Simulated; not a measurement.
# From HSE06 to G0W0: SnF4 (I4/mmm)

Wanted: the gap of SnF4 (I4/mmm) with a many-body correction, and the time that it takes.

Calculated with the unnamed code; HSE06, then G0W0 on it, plane waves, PAW.

### 1. Set-up

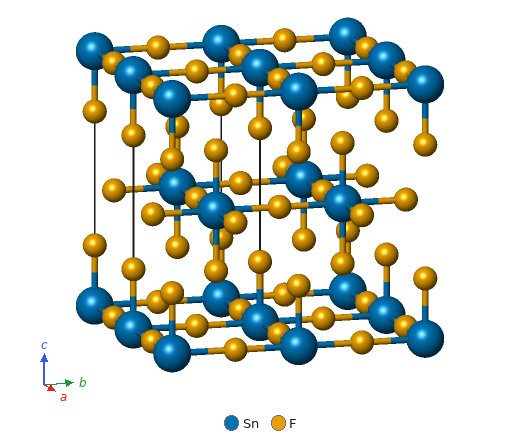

The starting structure, seen slightly off an axis (tin blue, fluorine orange). 2×2×1 cells are drawn. This picture shows the conventional cell, with its axes. Some periodic images of atoms are drawn too.

The cell and positions come from the Crystallography Open Database and are kept as given unless a step says otherwise. The default PAW set here is soft_2. Its files were made with PBE.

### 2. The starting point: HSE06

HSE06 mixes in a quarter of exact exchange at short range.

This step: DFT, HSE06, plane waves, PAW.

Input file input.yaml:

```yaml
crystal:
  lattice:
    - [-2.025, 2.025, 3.965]
    - [2.025, -2.025, 3.965]
    - [2.025, 2.025, -3.965]
  atoms:
    - { symbol: Sn, position: [0.0, 0.0, 0.0] }
    - { symbol: F, position: [0.237, 0.237, 0.0] }
    - { symbol: F, position: [0.763, 0.763, 0.0] }
    - { symbol: F, position: [0.5, 0.0, 0.5] }
    - { symbol: F, position: [0.0, 0.5, 0.5] }
kpoints:
  mp_grid: { grid: [6, 6, 6] }
  band_path:
    path:
      - [0.0, 0.0, 0.0]
      - [0.0, 0.0, 0.5]
      - [0.25, 0.25, 0.25]
      - [0.0, 0.5, 0.0]
      - [0.5, 0.5, -0.5]
      - [0.3152084205, 0.6847915795, -0.3152084205]
      - [-0.3152084205, 0.3152084205, 0.3152084205]
      - [-0.1304168409, 0.1304168409, 0.5]
    npoints: 1
hamiltonian:
  xc: hse06
scf:
  occupations: { method: fixed }
  n_extra_bands: 5
output:
  forces: true
  stress: true
  eigenvalues: true
  write_density: true
  write_potential: true
  elf: true
  volumetric_format: npy
```

Started as:

```
dft run input.yaml --threads 3 --pin off --max-ram 64512MiB --backend cuda --events-out ev --progress --plain --runs-dir out --devices 1 --max-vram 24GiB  # rebuilt from the run's record
```

Numbers of over 12 decimals in the logs are rounded to 6 here.

Log:

```text
Warning: output.stress: scf.convergence.dr2_threshold = 1e-7 eV (the SCF's general default) is looser than the 5e-10 eV advised for a printed stress (1e-10 eV for each atom of the cell: 5). What an SCF threshold leaves in a stress goes as its square root, and in the free energy as the threshold itself, and one threshold admits the most on a small cell: [figures from the program's tests cut] Set scf.convergence.dr2_threshold to 5e-10 eV or tighter. The threshold is an SCF's pass mark: one that does not reach it within its budget of iterations ends unconverged, or closes short of it on a stop that the run arms, and scf.convergence.dr2_threshold's page says what that costs each kind of run
Warning: output.stress: scf.exx.energy_threshold = 1e-6 eV is looser than the 5e-8 eV advised for a stress under a hybrid functional (1e-8 eV for each atom of the cell: 5). Every SCF of the exchange loop can meet its threshold on dr2 while the loop round them stops early: no threshold on dr2 bounds what that leaves in the stress. Set scf.exx.energy_threshold to 5e-8 eV or tighter. The threshold is the loop's pass mark: a loop that does not reach it within its budget of cycles ends unconverged, and scf.exx.energy_threshold's page has the law
scf.n_extra_bands = 5 over 21 filled bands (N_el = 42.0): the run solves 26 bands
GPUs: using 1 of 1 available (devices: 1).
Engine: dft, x86_64-unknown-linux-gnu
Pseudopotentials: kind: paw
Pseudopotential: Sn, paw, valence charge 14, recommended cutoff 420 eV (normal), Sn.paw
Pseudopotential: F, paw, valence charge 7, recommended cutoff 420 eV (normal), F.paw
Functional definition: HSE06
  parameter a = 0.25
  parameter omega = 0.11/bohr
  exchange = pbe_x - a*pbe_x_sr(omega) + a*exact_x_sr(omega)
  correlation = pbe_c
davidson cushion auto → on  (no smearing: the cushion is to keep the highest requested band from converging to the state above it; pin scf.eigensolver.cushion to override)
device memory: the entry about to start is reckoned to put 1.0 GiB on a device that reports 75.0 GiB free (of which the cap on the GPU budget leaves the run 24.0 GiB)
GPU FFT provider: cuFFT
GPU libraries: cuBLAS 13.8.2, cuFFT 12.4.0, cuSOLVER 12.3.4
Crystal: 5 atoms, lattice volume = 65.036 Å³
Basis set: ecut = 420 eV, 1273 PW (Γ), exchange–correlation on 72×72×72 points (8 copies of the dense FFT grid, shifted against one another)
Bands: 26, of which v1, the nominal top of the filled ones, is band 21 counted from 1 (20 counted from 0)
Symmetry: 16 space group operations
Space group: I4/mmm (ITA 139), of the structure as read, at distance tolerance 4.0e-5 Å
k-points: 30 of 216
Non-local potential: Sn, projectors of the file, l = 0: 2, l = 1: 2, l = 2: 2, l = 3: 2
Non-local potential: F, projectors of the file, l = 0: 2, l = 1: 2, l = 2: 1
PAW form: soft (Blöchl's): semilocal exchange-correlation on the pseudo side does not see the compensation charge
PAW frozen core: Sn, regenerated for the run's functional, and the local potential with it (the file was generated under x = pbe(κ = 0.804, μ = 0.219515), c = pbe(β = 0.066725))
PAW frozen core: F, regenerated for the run's functional, and the local potential with it (the file was generated under x = pbe(κ = 0.804, μ = 0.219515), c = pbe(β = 0.066725))
PAW one-centre angular grid: Sn, 590 points (default); XC on 64 Gauss nodes
PAW one-centre angular grid: F, 110 points (default); XC on 64 Gauss nodes
Initial density: superposition of atomic densities (neutral atoms: chi_scale 0, normalization atom), corrected by the library's trained network
Initial wavefunctions: pseudopotential atomic-orbital guess
GPU buffer pool allocated for 46656 grid points (all kernels)
GPU transforms: local potential and band sums: pruned to the plane-wave sphere, on 36×36×36
Functional: x = pbe(κ = 0.804, μ = 0.219515), c = pbe(β = 0.066725), warm-up for x = pbe(κ = 0.804, μ = 0.219515) + 0.25 (exact − pbe) at short range (hse, ω = 0.207870 Å⁻¹), c = pbe(β = 0.066725); HSE06 as pw.x's `hse` composes it (authors' and Libxc's form: `xc: wpbeh`)
SCF iter   1: F=—  HF=-9258.214502 eV  |F-HF|=—  |Δ(HF+E_count)|=         —  Δρ=2.09e-3  dr2=2.72e-3  ethr=1.77e-3  ⟨swp⟩=9.3  Hψ=3619  notcnv=0
preconditioner: auto → none  [insulator: Δε(μ)=3.592 eV  Ē_g=20.624 eV  n_scr=14 (ndim 8)  ℏωp=29.8 eV  f_vac=0.107]
SCF iter   2: F=—  HF=-9258.218391 eV  |F-HF|=—  |Δ(HF+E_count)|=   3.89e-3  Δρ=2.08e-3  dr2=1.32e-3  ethr=6.48e-6  ⟨swp⟩=5.4  Hψ=3189  notcnv=0  defer=2
iter 3 solved again at ethr=3.06e-7 eV; its pass at ethr=3.15e-6 eV (dr2=1.29e-4 eV) is discarded
SCF iter   3: F=-9258.218297 eV  HF=-9258.218234 eV  |F-HF|=6.27e-5  |Δ(HF+E_count)|=   1.57e-4  Δρ=6.35e-4  dr2=1.30e-4  ethr=3.06e-7  ⟨swp⟩=2.9  Hψ=3788  notcnv=0
SCF 1 stopped early in 3 iterations: F = -9258.218297 eV  dr2 = 1.30e-4
  greatest PAW one-centre occupation: 0.996 electrons in one spin orbital (limit 2), on the Sn atom at site 0 (counted from 0), in its partial waves of l = 2
device memory: the entry about to start is reckoned to put 1.5 GiB (of the 1.6 GiB reckoned in all, the device holds 0.1 GiB already) on a device that reports 74.3 GiB free (of which the cap on the GPU budget leaves the run 23.9 GiB)
GPU FFT provider: cuFFT
GPU libraries: cuBLAS 13.8.2, cuFFT 12.4.0, cuSOLVER 12.3.4
Initial density: handed on by an earlier stage of this run
Initial wavefunctions: those handed on with the density
GPU buffer pool allocated for 46656 grid points (all kernels)
GPU transforms: local potential and band sums: pruned to the plane-wave sphere, on 36×36×36
Functional: x = pbe(κ = 0.804, μ = 0.219515) + 0.25 (exact − pbe) at short range (hse, ω = 0.207870 Å⁻¹), c = pbe(β = 0.066725); HSE06 as pw.x's `hse` composes it (authors' and Libxc's form: `xc: wpbeh`)
Exchange kernel: α = 0.2500, screened, ω = 0.2079 Å⁻¹, Wigner–Seitz truncation, v(0) = 1046.8404 eV·Å³, q-mesh 6×6×6, nearest image of the exchange supercell L = 24.30 Å, pair-density grid 20×20×20, without the augmentation charges, whose exchange is taken in its separable form by FFT convolution over the k-point mesh (sized by the pseudopotential files, 27×27×24 at the most), smooth part of the exact exchange by density-matrix convolution in up to 4.87 GiB of GPU memory as planned if the GPU has room (build and FFT work areas not counted)
Frozen-core exchange: fock
SCF iter   1: F=—  HF=-9261.730285 eV  |F-HF|=—  |Δ(HF+E_count)|=         —  Δρ=1.10e-2  dr2=7.66e-2  ethr=3.08e-6  ⟨swp⟩=7.3  Hψ=3906  notcnv=0
preconditioner: auto → none  [insulator: Δε(μ)=5.920 eV  Ē_g=23.640 eV  n_scr=14 (ndim 8)  ℏωp=29.8 eV  f_vac=0.111]
SCF iter   2: F=—  HF=-9261.709717 eV  |F-HF|=—  |Δ(HF+E_count)|=   2.06e-2  Δρ=6.90e-3  dr2=1.11e-2  ethr=3.08e-6  ⟨swp⟩=4.9  Hψ=3173  notcnv=0
SCF iter   3: F=—  HF=-9261.723182 eV  |F-HF|=—  |Δ(HF+E_count)|=   1.35e-2  Δρ=3.08e-3  dr2=3.94e-3  ethr=3.08e-6  ⟨swp⟩=4.0  Hψ=2692  notcnv=0
SCF iter   4: F=—  HF=-9261.722026 eV  |F-HF|=—  |Δ(HF+E_count)|=   1.16e-3  Δρ=9.13e-4  dr2=3.83e-4  ethr=3.08e-6  ⟨swp⟩=3.1  Hψ=1890  notcnv=0
SCF iter   5: F=—  HF=-9261.722455 eV  |F-HF|=—  |Δ(HF+E_count)|=   4.29e-4  Δρ=6.82e-4  dr2=2.16e-4  ethr=6.97e-7  ⟨swp⟩=3.3  Hψ=1995  notcnv=0  defer=1
SCF iter   6: F=—  HF=-9261.722397 eV  |F-HF|=—  |Δ(HF+E_count)|=   5.83e-5  Δρ=1.86e-4  dr2=1.59e-5  ethr=4.78e-7  ⟨swp⟩=3.1  Hψ=2108  notcnv=0
SCF iter   7: F=-9261.722392 eV  HF=-9261.722392 eV  |F-HF|=2.04e-8  |Δ(HF+E_count)|=   4.85e-6  Δρ=3.07e-5  dr2=3.78e-7  ethr=3.75e-8  ⟨swp⟩=3.1  Hψ=2025  notcnv=0
SCF 2 stopped early in 7 iterations: F = -9261.722392 eV  dr2 = 3.78e-7
  Residual-converged pass: ⟨swp⟩=4.0  Hψ=2535  notcnv=0  max |occ|·‖R‖ = 6.4e-6 eV (tolerance 6.7e-6 eV)  dr2=3.98e-7  dr2_onsite=9.42e-8  max |Δocc| = 0.0e0
hybrid outer 1: dexx = +1.785e-2 eV, tail = 6.80e-5 eV
GPU FFT provider: cuFFT
GPU libraries: cuBLAS 13.8.2, cuFFT 12.4.0, cuSOLVER 12.3.4
GPU buffer pool allocated for 46656 grid points (all kernels)
GPU transforms: local potential and band sums: pruned to the plane-wave sphere, on 36×36×36
Exchange kernel: α = 0.2500, screened, ω = 0.2079 Å⁻¹, Wigner–Seitz truncation, v(0) = 1046.8404 eV·Å³, q-mesh 6×6×6, nearest image of the exchange supercell L = 24.30 Å, pair-density grid 20×20×20, without the augmentation charges, whose exchange is taken in its separable form by FFT convolution over the k-point mesh (sized by the pseudopotential files, 27×27×24 at the most), smooth part of the exact exchange by density-matrix convolution in up to 4.87 GiB of GPU memory as planned if the GPU has room (build and FFT work areas not counted)
Frozen-core exchange: fock
SCF iter   1: F=—  HF=-9261.722465 eV  |F-HF|=—  |Δ(HF+E_count)|=         —  Δρ=4.92e-5  dr2=1.15e-6  ethr=8.10e-7  ⟨swp⟩=4.0  Hψ=1900  notcnv=0
preconditioner: auto → none  [insulator: Δε(μ)=5.765 eV  Ē_g=23.616 eV  n_scr=14 (ndim 8)  ℏωp=29.8 eV  f_vac=0.130]
SCF iter   2: F=—  HF=-9261.722465 eV  |F-HF|=—  |Δ(HF+E_count)|=   4.38e-7  Δρ=2.28e-5  dr2=2.00e-7  ethr=2.05e-9  ⟨swp⟩=4.6  Hψ=3104  notcnv=0
SCF iter   3: F=—  HF=-9261.722465 eV  |F-HF|=—  |Δ(HF+E_count)|=   3.92e-7  Δρ=1.02e-5  dr2=2.13e-8  ethr=3.84e-10  ⟨swp⟩=5.0  Hψ=2603  notcnv=0
SCF iter   4: F=—  HF=-9261.722465 eV  |F-HF|=—  |Δ(HF+E_count)|=   6.64e-9  Δρ=4.39e-6  dr2=7.04e-9  ethr=4.62e-11  ⟨swp⟩=3.9  Hψ=2014  notcnv=0
SCF iter   5: F=-9261.722465 eV  HF=-9261.722465 eV  |F-HF|=2.04e-10  |Δ(HF+E_count)|=   1.81e-9  Δρ=9.13e-7  dr2=9.92e-10  ethr=1.23e-11  ⟨swp⟩=3.1  Hψ=2307  notcnv=0
SCF 3 converged in 5 iterations: F = -9261.722465 eV  dr2 = 9.92e-10
  Residual-converged pass: ⟨swp⟩=3.0  Hψ=1909  notcnv=0  max |occ|·‖R‖ = 6.9e-7 eV (tolerance 7.0e-7 eV)  dr2=9.92e-10  dr2_onsite=2.29e-11  max |Δocc| = 0.0e0
hybrid outer 2: dexx = +4.958e-7 eV, tail = 1.43e-8 eV, Δε = 5.41e-3 eV (about 1.31e-4 eV left of the loop's levels), ΔF = 2.58e-2 eV/Å (tail 2.92e-3)
GPU FFT provider: cuFFT
GPU libraries: cuBLAS 13.8.2, cuFFT 12.4.0, cuSOLVER 12.3.4
GPU buffer pool allocated for 46656 grid points (all kernels)
GPU transforms: local potential and band sums: pruned to the plane-wave sphere, on 36×36×36
Exchange kernel: α = 0.2500, screened, ω = 0.2079 Å⁻¹, Wigner–Seitz truncation, v(0) = 1046.8404 eV·Å³, q-mesh 6×6×6, nearest image of the exchange supercell L = 24.30 Å, pair-density grid 20×20×20, without the augmentation charges, whose exchange is taken in its separable form by FFT convolution over the k-point mesh (sized by the pseudopotential files, 27×27×24 at the most), smooth part of the exact exchange by density-matrix convolution in up to 4.87 GiB of GPU memory as planned if the GPU has room (build and FFT work areas not counted)
Frozen-core exchange: fock
SCF iter   1: F=—  HF=-9261.722465 eV  |F-HF|=—  |Δ(HF+E_count)|=         —  Δρ=1.31e-6  dr2=2.96e-10  ethr=1.70e-10  ⟨swp⟩=4.3  Hψ=2049  notcnv=0
preconditioner: auto → none  [insulator: Δε(μ)=5.764 eV  Ē_g=23.615 eV  n_scr=14 (ndim 8)  ℏωp=29.8 eV  f_vac=0.130]
SCF iter   2: F=-9261.722465 eV  HF=-9261.722465 eV  |F-HF|=5.28e-11  |Δ(HF+E_count)|=  2.18e-11  Δρ=5.53e-7  dr2=7.29e-11  ethr=1.00e-12  ⟨swp⟩=4.2  Hψ=2543  notcnv=0
SCF 4 converged in 2 iterations: F = -9261.722465 eV  dr2 = 7.29e-11
  Residual-converged pass: ⟨swp⟩=2.5  Hψ=1607  notcnv=0  max |occ|·‖R‖ = 3.5e-7 eV (tolerance 3.5e-7 eV)  dr2=7.25e-11  dr2_onsite=4.05e-11  max |Δocc| = 0.0e0
hybrid outer 3: dexx = +1.978e-10 eV, tail = 2.32e-10 eV, Δε = 4.78e-5 eV (about 8.49e-6 eV left of the loop's levels), ΔF = 1.74e-4 eV/Å (tail 1.49e-4)
device memory: the entry about to start is reckoned to put 0.5 GiB on a device that reports 68.1 GiB free (of which the cap on the GPU budget leaves the run 24.0 GiB)
NSCF: frozen V_eff on 8 k-points
hybrid SCF converged: 3 outer / 14 inner (+3 warm-up), last move |dexx| = 1.98e-10 eV, tail = 2.32e-10 eV
Stability not checked: this state was not tested for a lower state beside it, because the functional holds exact exchange (a hybrid, or Hartree-Fock), whose exchange loop this test does not read (fock_operator; see scf.lower_state_search)
Free energy (F): -9261.722465 eV
Frozen-core exchange: fock
Harris-Foulkes:  -9261.722465 eV  (|F-HF|=5.28e-11)
Internal energy: -9261.722465 eV  (E = F + TS)
E sigma→0 (E₀):  -9261.722465 eV
Fermi energy:    0.968101 eV
--- Per-component energies (eV) ---
  E_band       = -392.787445
  E_kinetic    = 1021.787360
  E_local      = -3446.310991  (includes V_loc(G=0)·N_el)
  E_nonlocal   = 259.377515
  E_hartree    = 1508.084464
  E_xc         = -551.249505
  E_vxc        = -396.455223  (∫ρ·V_xc dr)
  E_exx        = -143.612293  (= α·E_x^exact, valence–valence)
  E_paw        = -4960.703536  (= ΣΔE_a)
  E_vpaw       = -560.138411  (= ΣTr[D̂ρ^β])
  E_aug_tail   = 0.008297  (compensation charges beyond the density's cutoff)
  E_ewald      = -2949.241856
  E_core_change = 0.138081  (= ΣΔE_core)
  E_smearing   = -0.000000  (= −TS)
  E_closure    = -0.000000  (closes the sum)
  Σ components = -9261.722465   (vs F -9261.722465, Δ=0.00e0)
--- Forces (eV/Å), atoms counted from 1 ---
  atom   1  Sn     0.00000000     0.00000000     0.00000000
  atom   2  F      0.00000000     0.00000000    -0.00459124
  atom   3  F      0.00000000     0.00000000     0.00459124
  atom   4  F      0.00000000     0.00000000     0.00000000
  atom   5  F      0.00000000     0.00000000     0.00000000
  max |Σ_I F_I| component: 2.22e-27 eV/Å
--- Stress (GPa, compression-positive) ---
        3.178723      -0.000000       0.000000
       -0.000000       3.178723      -0.000000
        0.000000       0.000000       1.606523
  P = ⅓ Tr σ = 2.6547 GPa (26.547 kbar)
--- Band table (eV; the first three rows and the last of 30) ---
  k-point 0: bands = [... 17 lower, -0.2924, -0.1884, 0.7345, 0.7345, 6.7323, 15.1188, 16.4975, 16.4975, ... 1 higher]
  k-point 1: bands = [... 17 lower, -0.0734, 0.0032, 0.2987, 0.7413, 7.6082, 15.3249, 15.3975, 16.4981, ... 1 higher]
  k-point 2: bands = [... 17 lower, 0.0246, 0.1955, 0.6294, 0.7280, 9.6641, 13.3289, 14.4836, 15.5027, ... 1 higher]
  k-point 29: bands = [... 17 lower, -0.1190, -0.1190, 0.8042, 0.8042, 8.0152, 13.9195, 15.9167, 17.0694, ... 1 higher]
```

Wall time 32 s (1 × NVIDIA H100 80GB HBM3 (shared by 3 runs) with 3 threads of AMD EPYC 7R13 (Zen 3), shared host); peak memory 3 GiB.

This step gave:

```yaml
gap: 5.764 eV
valence_top_at: X
conduction_bottom_at: Γ
least_direct_gap: 5.998 eV
exact_exchange_fraction: 0.25
```

Over mesh and listed points the gap is 5.764 eV, from k = (0.000, 0.000, 0.500) to k = Γ. The least direct gap found is 5.998 eV, at k = Γ. The program's warnings for this run: stress exchange threshold loose; stress scf threshold loose.

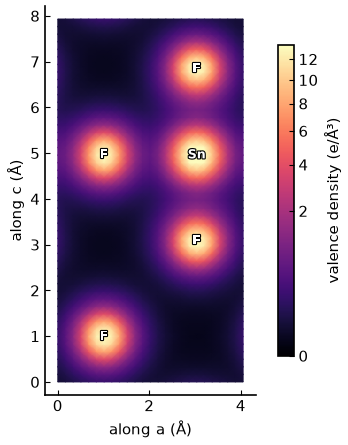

Valence density in the ac plane of the conventional cell at fractional y = 0.000, with atoms of Sn and F within 0.2 Å of it. It is the smooth field of the valence electrons, not physical close to the nuclei. The map starts off the cell's origin, so that atoms lie inside it. The colour scale is stretched toward low values.

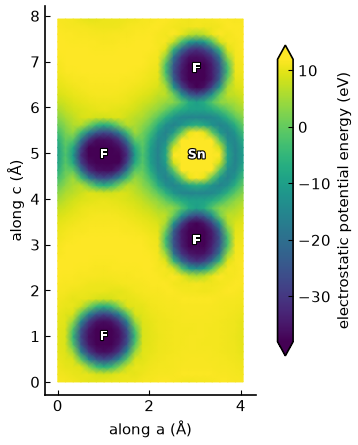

Electrostatic potential energy in the ac plane of the conventional cell at fractional y = 0.000, with atoms of Sn and F within 0.2 Å of it. With pseudopotentials it is smooth inside the atoms' cores, unlike the true potential. The map starts off the cell's origin, so that atoms lie inside it.

[end of part 1 of 2]

[Paths, hosts, dates, memory and timing lines, banners, echoed tables and standing remarks are left out of the program output.]

[Logs are printed without paths, hosts, clocks, repeated set-up lines and the standing remarks that a program may print on its own settings, such as how far it seeks lower states.]

[Runs of the session that timed out or met a known fault of the program may be left out.]

[Cells called generated may have been cut or substituted from an entry of the Crystallography Open Database or the Materials Project.]

[Hosts, paths, dates, database ids (printed as entryN), source tags and the programs' standing remarks are cut or masked in the printed files.]

[Where an RPA ε∞ is given, it is that of the G0W0 mesh and is not shown converged in it. Names of k-points follow the symmetry that the program found, which can be lower than the space group named. Band edges on a path are those of the sampled points; other points can move an edge, and change direct to indirect where valleys lie close.]

[Hybrid gaps are those of their k-mesh and are not shown converged in it.]
